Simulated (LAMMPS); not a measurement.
Run report: SiO2, geometry relaxation (part 1 of 2)

System: SiO2 (P3₁21, 9 atoms in the cell).
Method: classical potential SiO.tersoff (style tersoff) (LAMMPS 22 Jul 2025 update 4).

The structure derives from an entry of the Crystallography Open Database. The geometry comes from this level: r2SCAN.

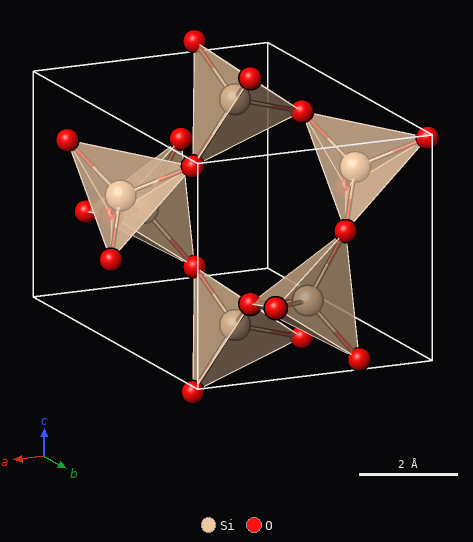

**Figure 1.** The starting structure (polyhedral view of the cell of the calculation, seen at an oblique angle; polyhedra are completed across the faces of the cell). An atom can appear more than once, as a periodic image.

**Summary**

- outcome: converged
- space group (tolerance 0.01 Å): P3₁21 (152)
- potential energy: −60.2814 eV
- pressure: 0.00 GPa
- final volume: 123.64 Å³
- final cell: a = 5.082 Å, b = 5.082 Å, c = 5.528 Å, α = 90.00°, β = 90.00°, γ = 120.00°
- hardware: 1 thread of Arm Neoverse V2, 24 GiB of memory available, shared host
- peak memory: 0.029 GiB

**The input**
```
units metal
boundary p p p
atom_style atomic
read_data data.lmp
pair_style tersoff
pair_coeff * * SiO.tersoff Si O
thermo_style custom step pe press pxx pyy pzz pyz pxz pxy vol fmax
thermo_modify format float %.8f
dump 1 all custom 10 dump.lmp id type x y z fx fy fz
dump_modify 1 sort id format float %.8f
thermo 10
fix 1 all box/relax tri 0.0 vmax 0.001
min_style cg
minimize 0.0 1.0e-6 400 4000
minimize 0.0 1.0e-6 400 4000
unfix 1
undump 1
write_dump all custom end.lmp id type x y z modify sort id format float %.8f
run 0
```

**File data.lmp**
```
crystal

9 atoms
2 atom types

0.0 4.91970149 xlo xhi
0.0 4.26058647 ylo yhi
0.0 5.41537914 zlo zhi
-2.45985075 -0.00000000 -0.00000000 xy xz yz

Masses

1 28.0850
2 15.9990

Atoms

1 1 0.15298462 4.26058647 1.80512638
2 1 -1.30641768 2.26278180 3.61025276
3 1 1.15343307 1.99780467 5.41537914
4 2 -0.30790723 1.76017657 4.77752345
5 2 1.08944673 3.11384270 1.16727069
6 2 -0.78153951 3.64715367 2.97239707
7 2 1.67831124 0.61343280 0.63785569
8 2 2.15194352 2.50040990 4.24810845
9 2 3.54929748 1.14674377 2.44298207
```

Command:
```bash
lmp -in in.lmp -log none -nocite
```

**What the program printed**
```
using 1 OpenMP thread(s) per MPI task
Reading data file ...
  triclinic box = (0 0 0) to (4.9197015 4.2605865 5.4153791) with tilt (-2.4598508 -0 -0)
WARNING: Triclinic box skew is large. LAMMPS will run inefficiently. (src/src/domain.cpp:221)
  1 by 1 by 1 MPI processor grid
  reading atoms ...
  9 atoms
  read_data CPU = 0.000 seconds
Neighbor list info ...
  max neighbors/atom: 2000, page size: 100000
  master list distance cutoff = 4.8
  ghost atom cutoff = 4.8
  binsize = 2.4, bins = 4 2 3
  1 neighbor lists, perpetual/occasional/extra = 1 0 0
  (1) pair tersoff, perpetual
      attributes: full, newton on
      pair build: full/bin/atomonly
      stencil: full/bin/3d
      bin: standard
Setting up cg style minimization ...
  Unit style    : metal
  Current step  : 0
WARNING: Energy due to 6 extra global DOFs will be included in minimizer energies
 (src/src/min.cpp:222)
Per MPI rank memory allocation (min/avg/max) = 4.202 | 4.202 | 4.202 Mbytes
   Step         PotEng         Press           Pxx            Pyy            Pzz            Pyz            Pxz            Pxy           Volume          Fmax
         0  -60.05099215 78388.05906606 81428.79669365 81428.79855723 72306.58194730 0.00226441 -0.00219234 -0.00070093 113.51075275 0.14721722
        10  -60.15796252 26853.59182227 29375.98042126 29409.02222749 21775.77281807 -4.71108947 812.43103749 -5370.46740076 116.76637679 0.39464277
        20  -60.21121788 1111.42052467 1976.98663905 1974.72904426 -617.45410931 0.10270417 -46.63299936 -1298.19657193 119.25000288 0.37934069
        30  -60.25746828 5439.41670689 5413.51615197 5413.26881824 5491.46515046 0.03542128 -292.69450742 986.79918799 120.76891722 0.09414879
        40  -60.27804328 -287.05124555 -852.48641047 -315.34315802 306.67583185 -22.17856615 -688.50452897 -913.54782237 122.79823282 0.11016567
        50  -60.28101309 -33.60495307 -525.10113000 -245.56811964 669.85439044 -268.13791146 -233.73455400 1063.89784237 123.38723785 0.07626604
        60  -60.28138020 -169.00360390 -390.43525444 -38.50893092 -78.06662635 16.83804803 -47.41054096 -24.55736352 123.60242610 0.01056807
        70  -60.28139859 22.47131578 73.23429162 -65.17612622 59.35578194 -21.10921992 28.60839454 -24.20109107 123.59692381 0.00237691
        80  -60.28140269 -5.84956823 -72.28633196 52.13599664 2.60163065 10.79454319 5.92648774 -49.14789716 123.62179195 0.00299293
        90  -60.28140341 -1.63968491 7.79660985 -9.43791943 -3.27774517 -1.81018460 -9.33575616 25.63328411 123.62798555 0.00104196
       100  -60.28140358 12.81314888 8.28285868 16.66487656 13.49171139 0.62970222 1.57131061 -2.65907052 123.63003355 0.00023404
       110  -60.28140369 -0.01695653 0.88616015 -0.80930432 -0.12772542 -0.21601999 -0.60238306 0.86257093 123.63619790 0.00007710
       120  -60.28140370 -0.06471171 -1.08970772 1.03979137 -0.14421878 0.13010294 0.27969189 -1.11295357 123.63666968 0.00006879
       130  -60.28140370 -0.01382934 0.22233700 -0.21396763 -0.04985739 -0.00936850 -0.22437727 0.57783354 123.63684123 0.00002513
       140  -60.28140370 -0.04253697 -0.43849552 0.37655760 -0.06567297 0.02795373 -0.05387539 -0.01607265 123.63709317 0.00001927
       150  -60.28140370 -0.00007891 0.13930285 -0.14756640 0.00802683 -0.02317631 0.03258979 0.02157315 123.63711172 0.00000513
       160  -60.28140370 0.00064670 -0.06342660 0.06082468 0.00454201 0.00921296 0.01803425 -0.06008294 123.63712757 0.00000301
       170  -60.28140370 -0.03069378 -0.09130151 0.02353139 -0.02431123 -0.00394099 -0.03693614 0.00573915 123.63715209 0.00000274
       180  -60.28140370 -0.00586349 0.00402965 -0.01830617 -0.00331395 -0.00003086 0.00702669 -0.00519271 123.63715263 0.00000042
       190  -60.28140370 -0.00053353 -0.01103023 0.00860942 0.00082022 0.00143249 -0.00336145 0.00275679 123.63714998 0.00000037
       195  -60.28140370 -0.00029423 0.00023609 -0.00040016 -0.00071861 0.00050562 -0.00279180 0.00731353 123.63714910 0.00000027
Loop time of 0.00474248 on 1 procs for 195 steps with 9 atoms

81.6% CPU use with 1 MPI tasks x 1 OpenMP threads

Minimization stats:
  Stopping criterion = force tolerance
  Energy initial, next-to-last, final =
     -60.0509921510102  -60.2814036975934  -60.2814036975931
  Force two-norm initial, final = 9.6458599 9.3108995e-07
  Force max component initial, final = 5.7690549 6.3086808e-07
  Final line search alpha, max atom move = 1 6.3086808e-07
  Iterations, force evaluations = 195 346

MPI task timing breakdown:
Section |  min time  |  avg time  |  max time  |%varavg| %total
---------------------------------------------------------------
Pair    | 0.00258    | 0.00258    | 0.00258    |   0.0 | 54.40
Neigh   | 0          | 0          | 0          |   0.0 |  0.00
Comm    | 0.00026635 | 0.00026635 | 0.00026635 |   0.0 |  5.62
Output  | 0.00045584 | 0.00045584 | 0.00045584 |   0.0 |  9.61
Modify  | 0          | 0          | 0          |   0.0 |  0.00
Other   |            | 0.00144    |            |       | 30.37

Nlocal:              9 ave           9 max           9 min
Histogram: 1 0 0 0 0 0 0 0 0 0
Nghost:            243 ave         243 max         243 min
Histogram: 1 0 0 0 0 0 0 0 0 0
Neighs:              0 ave           0 max           0 min
Histogram: 1 0 0 0 0 0 0 0 0 0
FullNghs:          324 ave         324 max         324 min
Histogram: 1 0 0 0 0 0 0 0 0 0

Total # of neighbors = 324
Ave neighs/atom = 36
Neighbor list builds = 0
Dangerous builds = 0
Setting up cg style minimization ...
  Unit style    : metal
  Current step  : 195
WARNING: Energy due to 6 extra global DOFs will be included in minimizer energies
 (src/src/min.cpp:222)
Per MPI rank memory allocation (min/avg/max) = 5.453 | 5.453 | 5.453 Mbytes
   Step         PotEng         Press           Pxx            Pyy            Pzz            Pyz            Pxz            Pxy           Volume          Fmax
       195  -60.28140370 -0.00029423 0.00023608 -0.00040016 -0.00071861 0.00050562 -0.00279180 0.00731353 123.63714910 0.00000027
       196  -60.28140370 0.00016459 0.00030333 0.00035341 -0.00016297 0.00048605 0.00131927 -0.00096259 123.63714904 0.00000012
Loop time of 6.066e-05 on 1 procs for 1 steps with 9 atoms

34.6% CPU use with 1 MPI tasks x 1 OpenMP threads

Minimization stats:
  Stopping criterion = force tolerance
  Energy initial, next-to-last, final =
     -60.2814036975931  -60.2814036975931  -60.2814036975932
  Force two-norm initial, final = 9.4675912e-07 3.6053415e-07
  Force max component initial, final = 6.5168077e-07 1.208807e-07
  Final line search alpha, max atom move = 1 1.208807e-07
  Iterations, force evaluations = 1 2

MPI task timing breakdown:
Section |  min time  |  avg time  |  max time  |%varavg| %total
---------------------------------------------------------------
Pair    | 2.4123e-05 | 2.4123e-05 | 2.4123e-05 |   0.0 | 39.77
Neigh   | 0          | 0          | 0          |   0.0 |  0.00
Comm    | 2.383e-06  | 2.383e-06  | 2.383e-06  |   0.0 |  3.93
Output  | 0          | 0          | 0          |   0.0 |  0.00
Modify  | 0          | 0          | 0          |   0.0 |  0.00
Other   |            | 3.415e-05  |            |       | 56.30

Nlocal:              9 ave           9 max           9 min
Histogram: 1 0 0 0 0 0 0 0 0 0
Nghost:            225 ave         225 max         225 min
Histogram: 1 0 0 0 0 0 0 0 0 0
Neighs:              0 ave           0 max           0 min
Histogram: 1 0 0 0 0 0 0 0 0 0
FullNghs:          300 ave         300 max         300 min
Histogram: 1 0 0 0 0 0 0 0 0 0

Total # of neighbors = 300
Ave neighs/atom = 33.333333
Neighbor list builds = 0
Dangerous builds = 0
WARNING: No fixes with time integration, atoms won't move
Setting up Verlet run ...
  Unit style    : metal
  Current step  : 196
  Time step     : 0.001
Per MPI rank memory allocation (min/avg/max) = 3.077 | 3.077 | 3.077 Mbytes
   Step         PotEng         Press           Pxx            Pyy            Pzz            Pyz            Pxz            Pxy           Volume          Fmax
       196  -60.28140370 0.00016459 0.00030332 0.00035341 -0.00016297 0.00048605 0.00131927 -0.00096259 123.63714904 0.00000012
Loop time of 9.14e-07 on 1 procs for 0 steps with 9 atoms

0.0% CPU use with 1 MPI tasks x 1 OpenMP threads

MPI task timing breakdown:
Section |  min time  |  avg time  |  max time  |%varavg| %total
---------------------------------------------------------------
Pair    | 0          | 0          | 0          |   0.0 |  0.00
Neigh   | 0          | 0          | 0          |   0.0 |  0.00
Comm    | 0          | 0          | 0          |   0.0 |  0.00
Output  | 0          | 0          | 0          |   0.0 |  0.00
Modify  | 0          | 0          | 0          |   0.0 |  0.00
Other   |            | 9.14e-07   |            |       |100.00

Nlocal:              9 ave           9 max           9 min
Histogram: 1 0 0 0 0 0 0 0 0 0
Nghost:            225 ave         225 max         225 min
Histogram: 1 0 0 0 0 0 0 0 0 0
Neighs:              0 ave           0 max           0 min
Histogram: 1 0 0 0 0 0 0 0 0 0
FullNghs:          300 ave         300 max         300 min
Histogram: 1 0 0 0 0 0 0 0 0 0

Total # of neighbors = 300
Ave neighs/atom = 33.333333
Neighbor list builds = 0
Dangerous builds = 0
```

**Trajectory as extended XYZ (Å, eV, eV/Å), 22 frames, from step=0 to step=196**
```
9
Lattice="4.9197 0.0000 0.0000 -2.4599 4.2606 0.0000 0.0000 0.0000 5.4154" Properties=species:S:1:pos:R:3:forces:R:3 step=0 energy=-60.05099 pressure_GPa=7.84
Si    2.6128    0.0000    1.8051    0.1351   0.0000   0.0000
Si   -1.3064    2.2628    3.6103   -0.0676   0.1170   0.0000
Si    1.1534    1.9978    0.0000   -0.0676  -0.1170   0.0000
O    -0.3079    1.7602    4.7775   -0.0898   0.1181  -0.0903
O     1.0894    3.1138    1.1673   -0.0574  -0.1369  -0.0903
O    -0.7815    3.6472    2.9724    0.1472   0.0187  -0.0903
O     1.6783    0.6134    0.6379    0.1472  -0.0187   0.0903
O     2.1519    2.5004    4.2481   -0.0898  -0.1181   0.0903
O     3.5493    1.1467    2.4430   -0.0574   0.1369   0.0903
9
Lattice="4.9689 0.0000 0.0000 -2.4633 4.3032 0.0000 0.0004 -0.0000 5.4610" Properties=species:S:1:pos:R:3:forces:R:3 step=10 energy=-60.15796 pressure_GPa=2.69
Si    2.6149   -0.0212    1.7978    0.1681   0.0789   0.1488
Si   -1.3327    2.2645    3.6177   -0.0634   0.1901  -0.0747
Si    1.1501    1.9962   -0.0229   -0.1046  -0.1010  -0.0741
O    -0.3263    1.7571    4.7946    0.1595   0.3486  -0.1953
O     1.0908    3.1233    1.1538   -0.2937  -0.1605  -0.2637
O    -0.7951    3.6619    2.9742    0.2436  -0.2731  -0.2297
O     1.6741    0.5986    0.6209    0.2581   0.2327   0.2290
O     2.1615    2.5035    4.2616    0.0271  -0.3388   0.2636
O     3.5654    1.1371    2.4411   -0.3946   0.0231   0.1961
9
Lattice="5.0160 0.0000 0.0000 -2.4944 4.3440 0.0000 0.0026 -0.0000 5.4728" Properties=species:S:1:pos:R:3:forces:R:3 step=20 energy=-60.21122 pressure_GPa=0.11
Si    2.6208   -0.0411    1.7973    0.1207  -0.0140  -0.0025
Si   -1.3730    2.2691    3.6190   -0.0626   0.0948   0.0013
Si    1.1319    1.9919   -0.0296   -0.0582  -0.1143   0.0013
O    -0.3497    1.7624    4.7937    0.1655   0.3433  -0.2280
O     1.0637    3.1312    1.1448   -0.3793  -0.0130  -0.2041
O    -0.8261    3.6687    2.9695    0.1935  -0.3133  -0.2046
O     1.6716    0.5916    0.6219    0.2136   0.3195   0.2201
O     2.1591    2.4986    4.2704    0.1792  -0.3257   0.1965
O     3.5649    1.1281    2.4458   -0.3723   0.0227   0.2201
9
Lattice="5.0475 0.0000 0.0000 -2.5239 4.3713 0.0000 0.0006 -0.0000 5.4735" Properties=species:S:1:pos:R:3:forces:R:3 step=30 energy=-60.25747 pressure_GPa=0.54
Si    2.6219   -0.0554    1.7964   -0.0536  -0.0218  -0.0431
Si   -1.4065    2.2706    3.6195    0.0225  -0.0607   0.0216
Si    1.1171    1.9902   -0.0296    0.0310   0.0321   0.0216
O    -0.3609    1.7799    4.7786    0.0580   0.0185  -0.0584
O     1.0198    3.1401    1.1300   -0.0685   0.0756  -0.0368
O    -0.8500    3.6564    2.9546   -0.0211  -0.0690  -0.0486
O     1.6746    0.6043    0.6366   -0.0225   0.0814   0.0473
O     2.1622    2.4813    4.2852    0.0941  -0.0189   0.0374
O     3.5434    1.1195    2.4611   -0.0399  -0.0373   0.0591
9
Lattice="5.0723 0.0000 0.0000 -2.5332 4.3919 0.0000 0.0012 0.0001 5.5123" Properties=species:S:1:pos:R:3:forces:R:3 step=40 energy=-60.27804 pressure_GPa=-0.03
Si    2.5960   -0.0659    1.7890    0.0426   0.0292   0.0041
Si   -1.4102    2.2481    3.6268    0.0009   0.0358  -0.0359
Si    1.1257    2.0129   -0.0481   -0.0653  -0.0416  -0.0479
O    -0.3402    1.7772    4.7720    0.1102  -0.0035   0.0253
O     0.9990    3.1744    1.0971   -0.0162   0.0641   0.0102
O    -0.8804    3.6352    2.9342   -0.0511  -0.0664   0.0149
O     1.6536    0.6256    0.6430   -0.0264   0.0339   0.0155
O     2.1968    2.4836    4.3183    0.0426   0.0124   0.0111
O     3.5342    1.0857    2.4808   -0.0372  -0.0639   0.0026
```

Timing: the LAMMPS run behind this (9 atoms in its input) took 0.11 s of wall time on one thread of Arm Neoverse V2. The machine was shared with other jobs, which can slow a run.
